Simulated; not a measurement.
Single-point calculation, with input and output: C$_{2}$H$_{5}$BN (charge +1)

The run: single-point calculation of C$_{2}$H$_{5}$BN, charge +1. Method and program: RKS wB97M-V/def2-TZVPP.

The geometry comes from this level: PBE0-D4/def2-TZVP.

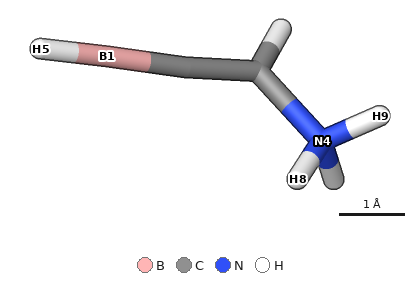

The structure (stick view, seen at a tilt; atoms are numbered from 1 in the order of the input).

Input file
```yaml
crystal:
  periodic: [false, false, false]
  atoms:
    - {symbol: B, position_ang: [-1.016445, 1.556059, -1.459495]}
    - {symbol: C, position_ang: [-0.205130, 0.802071, -0.650889]}
    - {symbol: C, position_ang: [0.653860, 0.169833, 0.083984]}
    - {symbol: N, position_ang: [0.229244, -1.055519, 0.843621]}
    - {symbol: H, position_ang: [-1.732785, 2.180049, -2.142926]}
    - {symbol: H, position_ang: [1.704207, 0.393341, 0.254789]}
    - {symbol: H, position_ang: [0.770292, -1.878751, 0.559829]}
    - {symbol: H, position_ang: [-0.761821, -1.232941, 0.657750]}
    - {symbol: H, position_ang: [0.358576, -0.934142, 1.853336]}
basis:
  gaussian: {orbitals: def2-TZVPP}
total_charge: 1
hamiltonian: {xc: {name: wB97M-V}}
```

Machine: 2 threads of Arm Neoverse V2, 23 GiB of memory available, shared host.

Command:
```bash
dft run in.yaml --threads 2 --pin off --events-out ev --progress --plain --max-ram 4352MiB
```

The program's output
```
Functional definition: wB97M-V
  name "wB97M-V"
  cite "Mardirossian & Head-Gordon, J. Chem. Phys. 144, 214110 (2016) doi:10.1063/1.4952647"
  cite "Becke, J. Chem. Phys. 107, 8554 (1997) doi:10.1063/1.475007"
  cite "Vydrov & Van Voorhis, J. Chem. Phys. 133, 244103 (2010) doi:10.1063/1.3521275"
  # Of w^i u^j: cxij and so on, Table III.
  parameter omega = 0.3/bohr
  parameter cx = 0.15
  parameter cx01 = 1.007
  parameter cx10 = 0.259
  parameter css00 = 0.443
  parameter css04 = -1.437
  parameter css10 = -4.535
  parameter css20 = -3.390
  parameter css43 = 4.278
  parameter cos00 = 1.000
  parameter cos10 = 1.358
  parameter cos20 = 2.924
  parameter cos21 = -8.812
  parameter cos60 = -1.390
  parameter cos61 = 9.142
  parameter b = 6.0
  parameter c = 0.01
  gx(w, u) = 1 - cx + cx01*u + cx10*w
  gss(w, u) = css00 + css04*u^4 + css10*w + css20*w^2 + css43*w^4*u^3
  gos(w, u) = cos00 + cos10*w + (cos20 + cos21*u)*w^2 + (cos60 + cos61*u)*w^6
  exchange = spin_sum(e_x_unif_sr(omega)*gx(b97_w, b97_u_x)) + cx*exact_x_sr(omega) + exact_x_lr(omega)
  correlation = spin_sum(e_c_pw_mod_same_spin*gss(b97_w, b97_u_same))
      + integral(e_c_pw_mod_opposite_spin*gos(b97_w_opposite, b97_u_opposite)) + vv10(b, c)
979 factors; their error is unknown
259 factors; integrals over basis functions are off by at most 1.1e-5 eV
mean field evaluation 1: about -4300.8673 eV, gradient 7.0e1 eV
mean field evaluation 2: about -4301.9851 eV, gradient 6.4e1 eV
mean field evaluation 4: about -4311.4802 eV, gradient 4.0e0 eV
mean field evaluation 8: about -4311.5341 eV, gradient 2.3e-1 eV
mean field evaluation 16: about -4311.5258 eV, gradient 7.1e-5 eV
mean field -4311.52576299 eV, -158.4456493329 hartree, gradient 7.1e-5 eV, S^2 0.000000; 0 other end points of the search recorded, 0 dependent functions left out
reference -4311.52581226 eV, -158.4456511433 hartree; 14, 14 occupied and 180, 180 virtual orbitals, 979 factors
Total energy: -4311.52581226 eV, -158.4456511433 hartree
```

Results in brief

| quantity | value |
| --- | --- |
| outcome | converged |
| total energy | −4311.5258 eV |
| SCF solution under orbital rotations | stable |
| wall time | 6.5 s (CPU time 13 s) |
| peak memory | 0.46 GiB |
